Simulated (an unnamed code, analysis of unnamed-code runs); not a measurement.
# Preparing TaAlO4 (C2/m) as a host crystal

Aim: the runs on the perfect crystal TaAlO4 (C2/m) that a defect calculation needs first.

Main program and level: unnamed code; plane-wave PAW DFT, LDA; single point of the host's primitive cell on a dense mesh, in the first sound run; inputs show where later runs differ.

### Step 1. Set-up

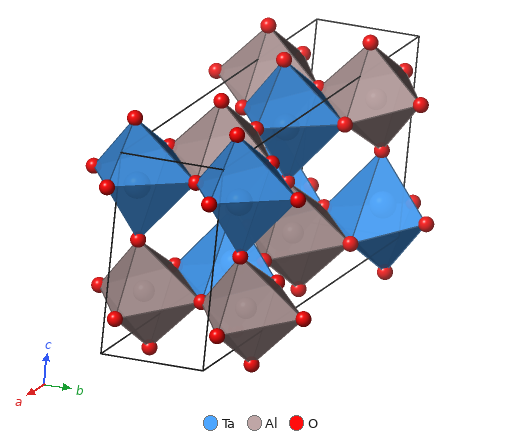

The cell as given, slightly off an axis (tantalum blue, aluminium light grey, oxygen red). This picture shows the conventional cell, with its axes. Some periodic images of atoms are drawn too.

### Step 2. Primitive cell on a dense mesh

A dense mesh gives the host's converged energy, against which the supercell's sampling is tested.

The input, dense/input.yaml:

```yaml
crystal:
  lattice:
    - [6.0258864312, -1.8749536626, 0.0010164962]
    - [6.0258864312, 1.8749536626, 0.0010164962]
    - [-1.9513891094, 0.0, 6.0985647023]
  atoms:
    - { symbol: Ta, position: [0.1059371375, 0.1059371375, 0.2319801853] }
    - { symbol: Ta, position: [0.8940628625, 0.8940628625, 0.7680198147] }
    - { symbol: Al, position: [0.2008245146, 0.2008245146, 0.8209690478] }
    - { symbol: Al, position: [0.7991754854, 0.7991754854, 0.1790309522] }
    - { symbol: O, position: [0.6420509559, 0.6420509559, 0.2019629003] }
    - { symbol: O, position: [0.3579490441, 0.3579490441, 0.7980370997] }
    - { symbol: O, position: [0.0578199708, 0.0578199708, 0.8660203206] }
    - { symbol: O, position: [0.9421800292, 0.9421800292, 0.1339796794] }
    - { symbol: O, position: [0.8586415088, 0.8586415088, 0.4736912788] }
    - { symbol: O, position: [0.1413584912, 0.1413584912, 0.5263087212] }
    - { symbol: O, position: [0.737372956, 0.737372956, 0.8578353783] }
    - { symbol: O, position: [0.262627044, 0.262627044, 0.1421646217] }
basis:
  ecutwfc: 420
  xc_grid: 2
hamiltonian:
  xc: lda
kpoints:
  mp_grid: { grid: [8, 8, 5] }
scf:
  occupations: { method: fermi_dirac, width: 0.01 }
  max_iter: 80
```

Run with:

```sh
$ dft run input.yaml --threads 4 --pin off --max-ram 15073MiB --backend cpu --events-out ev --progress --plain --runs-dir out
```

Numbers of over 12 decimals in the logs are rounded to 6 here.

Output:

```text
Engine: dft, aarch64-unknown-linux-gnu
Pseudopotentials: kind: paw
Pseudopotential: Ta, paw, valence charge 13, recommended cutoff 420 eV (normal), Ta.paw
Pseudopotential: Al, paw, valence charge 3, recommended cutoff 420 eV (normal), Al.paw
Pseudopotential: O, paw, valence charge 6, recommended cutoff 420 eV (normal), O.paw
Functional definition: SPW92
  exchange = slater_x
  correlation = pw_c
Crystal: 12 atoms, lattice volume = 137.814 Å³
Basis set: ecut = 420 eV, 2713 PW (Γ), exchange–correlation on 90×90×90 points (8 copies of the dense FFT grid, shifted against one another)
Bands: 52, of which v1, the nominal top of the filled ones, is band 40 counted from 1 (39 counted from 0)
Symmetry: 4 space group operations
Space group: C2/m (ITA 12), of the structure as read, at distance tolerance 5.2e-5 Å
k-points: 93 of 320
Non-local potential: Ta, projectors of the file, l = 0: 3, l = 1: 2, l = 2: 2, l = 3: 1
Non-local potential: Al, projectors of the file, l = 0: 2, l = 1: 2, l = 2: 1
Non-local potential: O, projectors of the file, l = 0: 2, l = 1: 2, l = 2: 1
PAW form: soft (Blöchl's): semilocal exchange-correlation on the pseudo side does not see the compensation charge
PAW frozen core: Ta, regenerated for the run's functional, and the local potential with it (the file was generated under x = pbe(κ = 0.804, μ = 0.219515), c = pbe(β = 0.066725))
PAW frozen core: Al, regenerated for the run's functional, and the local potential with it (the file was generated under x = pbe(κ = 0.804, μ = 0.219515), c = pbe(β = 0.066725))
PAW frozen core: O, regenerated for the run's functional, and the local potential with it (the file was generated under x = pbe(κ = 0.804, μ = 0.219515), c = pbe(β = 0.066725))
PAW one-centre angular grid: Ta, 590 points (default); XC on 64 Gauss nodes
PAW one-centre angular grid: Al, 110 points (default); XC on 64 Gauss nodes
PAW one-centre angular grid: O, 110 points (default); XC on 64 Gauss nodes
Initial density: superposition of atomic densities (neutral atoms: chi_scale 0, normalization atom), corrected by the library's trained network
Initial wavefunctions: pseudopotential atomic-orbital guess
Functional: x = slater, c = lda
SCF iter   1: F=—  HF=-24849.266288 eV  |F-HF|=—  |Δ(HF+E_count)|=         —  Δρ=1.86e-2  dr2=4.57e-1  ethr=1.77e-3  ⟨swp⟩=6.4  Hψ=20134  notcnv=0  defer=89
preconditioner: auto → Resta (q_TF=auto, 2.492 Å⁻¹)  ε∞=4.7  [insulator: Δε(μ)=3.872 eV  Ē_g=13.076 eV  σ=0.010 eV  W_gap=1.00  n_scr=36 (ndim 8)  ℏωp=25.3 eV  f_vac=0.096  D(μ)=0.00/eV (n_scr^D=0)  ε∞_Penn≈4.7]
SCF iter   2: F=—  HF=-24849.161859 eV  |F-HF|=—  |Δ(HF+E_count)|=   1.04e-1  Δρ=5.85e-3  dr2=2.75e-2  ethr=5.71e-4  ⟨swp⟩=2.0  Hψ=8318  notcnv=0  defer=535
SCF iter   3: F=—  HF=-24849.155857 eV  |F-HF|=—  |Δ(HF+E_count)|=   6.00e-3  Δρ=2.29e-3  dr2=4.37e-3  ethr=3.44e-5  ⟨swp⟩=2.2  Hψ=7283  notcnv=0  defer=70
automatic band count: iteration 3 solves 47 bands in place of 52: the levels show a gap, and the empty bands left out lie too high to hold charge; the band table lists the bands solved (type scf.n_extra_bands for more)
SCF iter   4: F=—  HF=-24849.154942 eV  |F-HF|=—  |Δ(HF+E_count)|=   9.15e-4  Δρ=1.11e-3  dr2=1.45e-3  ethr=5.46e-6  ⟨swp⟩=2.0  Hψ=7235  notcnv=0  defer=70
SCF iter   5: F=—  HF=-24849.154624 eV  |F-HF|=—  |Δ(HF+E_count)|=   3.18e-4  Δρ=1.88e-4  dr2=5.12e-5  ethr=1.81e-6  ⟨swp⟩=2.0  Hψ=7125  notcnv=0  defer=70
SCF iter   6: F=—  HF=-24849.154597 eV  |F-HF|=—  |Δ(HF+E_count)|=   2.69e-5  Δρ=1.38e-4  dr2=2.35e-5  ethr=6.40e-8  ⟨swp⟩=2.0  Hψ=7228  notcnv=0  defer=70
SCF iter   7: F=—  HF=-24849.154594 eV  |F-HF|=—  |Δ(HF+E_count)|=   3.40e-6  Δρ=3.24e-5  dr2=2.28e-6  ethr=2.94e-8  ⟨swp⟩=2.0  Hψ=6927  notcnv=0  defer=70
SCF iter   8: F=—  HF=-24849.154594 eV  |F-HF|=—  |Δ(HF+E_count)|=   3.72e-7  Δρ=1.31e-5  dr2=3.10e-7  ethr=2.86e-9  ⟨swp⟩=2.0  Hψ=6499  notcnv=0  defer=70
SCF iter   9: F=-24849.154594 eV  HF=-24849.154594 eV  |F-HF|=2.32e-8  |Δ(HF+E_count)|=   6.17e-8  Δρ=7.13e-6  dr2=7.12e-8  ethr=1.72e-10  ⟨swp⟩=3.0  Hψ=9519  notcnv=0
SCF 1 converged in 9 iterations: F = -24849.154594 eV  dr2 = 7.12e-8
  greatest PAW one-centre occupation: 1.000 electrons in one spin orbital (limit 2), on the Ta atom at site 1 (counted from 0), in its partial waves of l = 0
SCF converged after 9 iterations
Free energy (F): -24849.154594 eV
Harris-Foulkes:  -24849.154594 eV  (|F-HF|=2.32e-8)
Internal energy: -24849.154594 eV  (E = F + TS)
E sigma→0 (E₀):  -24849.154594 eV
Fermi energy:    8.711480 eV
--- Per-component energies (eV) ---
  E_band       = -527.290097
  E_kinetic    = 2189.260408
  E_local      = -5461.874174  (includes V_loc(G=0)·N_el)
  E_nonlocal   = 461.767951
  E_hartree    = 2021.725516
  E_xc         = -1094.629214
  E_vxc        = -1215.557064  (∫ρ·V_xc dr)
  E_paw        = -18366.507422  (= ΣΔE_a)
  E_vpaw       = -544.361340  (= ΣTr[D̂ρ^β])
  E_aug_tail   = 0.020589  (compensation charges beyond the density's cutoff)
  E_ewald      = -4600.322859
  E_core_change = 1.404611  (= ΣΔE_core)
  E_smearing   = -0.000000  (= −TS)
  E_closure    = 0.000000  (closes the sum)
  Σ components = -24849.154594   (vs F -24849.154594, Δ=0.00e0)
```

Elapsed: 7.7 s, on 4 threads of Arm Neoverse V1, shared host; peak memory 0.77 GiB; 30 s of CPU time.

### Step 3. Self-consistent run

This step: plane-wave PAW DFT, LDA; single point of the defect-free supercell, a test of its k-points (unnamed code).

System of this step: TaAlO4 (C2/m). The cell holds 144 atoms: 24 Ta, 24 Al and 96 O. Its edges and angles: a = 11.250 Å, b = 12.622 Å, c = 12.806 Å, α = 106.9°, β = 90.0°, γ = 107.3°.

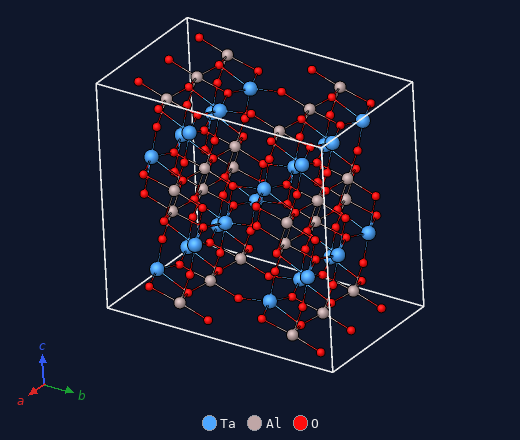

The cell of this step (tantalum blue, aluminium light grey, oxygen red).

The input, pristine.sampling/input.yaml:

```yaml
crystal:
  lattice:
    - [0.0, -11.2497219756, 0.0]
    - [-12.0517728624, 3.7499073252, -0.0020329923]
    - [3.9027782187, 0.0, -12.1971294045]
  atoms:
    - { symbol: Ta, position: [0.2980209542, 0.3940628625, 0.3840099074] }
    - { symbol: Ta, position: [0.0353123792, 0.1059371375, 0.1159900926] }
    - { symbol: Al, position: [0.2663918285, 0.2991754854, 0.0895154761] }
    - { symbol: Al, position: [0.0669415049, 0.2008245146, 0.4104845239] }
    - { symbol: O, position: [0.119316348, 0.357949044, 0.3990185498] }
    - { symbol: O, position: [0.2140169853, 0.142050956, 0.1009814502] }
    - { symbol: O, position: [0.3140600097, 0.4421800292, 0.0669898397] }
    - { symbol: O, position: [0.0192733236, 0.0578199708, 0.4330101603] }
    - { symbol: O, position: [0.0471194971, 0.1413584912, 0.2631543606] }
    - { symbol: O, position: [0.2862138363, 0.3586415088, 0.2368456394] }
    - { symbol: O, position: [0.087542348, 0.262627044, 0.0710823108] }
    - { symbol: O, position: [0.2457909853, 0.237372956, 0.4289176892] }
    - { symbol: Ta, position: [0.2980209542, 0.3940628625, 0.8840099074] }
    - { symbol: Ta, position: [0.0353123792, 0.1059371375, 0.6159900926] }
    - { symbol: Al, position: [0.2663918285, 0.2991754854, 0.5895154761] }
    - { symbol: Al, position: [0.0669415049, 0.2008245146, 0.9104845239] }
    - { symbol: O, position: [0.119316348, 0.357949044, 0.8990185498] }
    - { symbol: O, position: [0.2140169853, 0.142050956, 0.6009814502] }
    - { symbol: O, position: [0.3140600097, 0.4421800292, 0.5669898397] }
    - { symbol: O, position: [0.0192733236, 0.0578199708, 0.9330101603] }
    - { symbol: O, position: [0.0471194971, 0.1413584912, 0.7631543606] }
    - { symbol: O, position: [0.2862138363, 0.3586415088, 0.7368456394] }
    - { symbol: O, position: [0.087542348, 0.262627044, 0.5710823109] }
    - { symbol: O, position: [0.2457909853, 0.237372956, 0.9289176892] }
    - { symbol: Ta, position: [0.2980209542, 0.8940628625, 0.3840099074] }
    - { symbol: Ta, position: [0.0353123792, 0.6059371375, 0.1159900926] }
    - { symbol: Al, position: [0.2663918285, 0.7991754853, 0.0895154761] }
    - { symbol: Al, position: [0.0669415049, 0.7008245147, 0.4104845239] }
    - { symbol: O, position: [0.119316348, 0.857949044, 0.3990185498] }
    - { symbol: O, position: [0.2140169853, 0.642050956, 0.1009814502] }
[... 108 atom lines left out ...]
    - { symbol: O, position: [0.9807266764, 0.9421800292, 0.5669898397] }
    - { symbol: O, position: [0.6859399903, 0.5578199708, 0.9330101603] }
    - { symbol: O, position: [0.7137861637, 0.6413584912, 0.7631543606] }
    - { symbol: O, position: [0.9528805029, 0.8586415088, 0.7368456394] }
    - { symbol: O, position: [0.7542090147, 0.762627044, 0.5710823109] }
    - { symbol: O, position: [0.912457652, 0.737372956, 0.9289176892] }
basis:
  ecutwfc: 420
  xc_grid: 2
hamiltonian:
  xc: lda
kpoints:
  mp_grid: { grid: [1, 1, 1] }
scf:
  occupations: { method: fermi_dirac, width: 0.01 }
  max_iter: 80
```

Output:

```text
[...]
Crystal: 144 atoms, lattice volume = 1653.765 Å³
Basis set: ecut = 420 eV, 32329 PW (Γ), exchange–correlation on 160×180×180 points (8 copies of the dense FFT grid, shifted against one another)
Bands: 624, of which v1, the nominal top of the filled ones, is band 480 counted from 1 (479 counted from 0)
Symmetry: 24 space group operations
[...]
k-points: 1
[...]
SCF iter   1: F=—  HF=-298191.317473 eV  |F-HF|=—  |Δ(HF+E_count)|=         —  Δρ=1.87e-2  dr2=5.55e0  ethr=1.77e-3  ⟨swp⟩=7.0  Hψ=2646  notcnv=0  defer=6
[...]
SCF iter  10: F=-298189.959112 eV  HF=-298189.959112 eV  |F-HF|=2.11e-8  |Δ(HF+E_count)|=   4.17e-8  Δρ=2.73e-6  dr2=1.30e-7  ethr=1.04e-10  ⟨swp⟩=3.0  Hψ=1121  notcnv=0
SCF 1 converged in 10 iterations: F = -298189.959112 eV  dr2 = 1.30e-7
[...]
SCF converged after 10 iterations
Free energy (F): -298189.959112 eV
[...]
Internal energy: -298189.959112 eV  (E = F + TS)
E sigma→0 (E₀):  -298189.959112 eV
Fermi energy:    8.682607 eV
[...]
```

Run time: 30 s. Hardware: 4 threads; peak memory 2.5 GiB.

Numbers from this step:

```yaml
energy_over_dense_mesh: -7.22e-4 eV/atom
```

(Continued in part 2 of 3.)

[Logs are printed without paths, hosts, clocks, repeated set-up lines and the standing remarks that a program may print on its own settings, such as how far it seeks lower states.]

[Hosts, paths, dates, database ids (printed as entryN), source tags and the programs' standing remarks are cut or masked in the printed files.]

[Runs of the host that timed out are not shown.]

[For some hosts the program warned that the k-mesh of the response run may be too coarse for force constants and the static dielectric constant; such warnings are not always shown.]
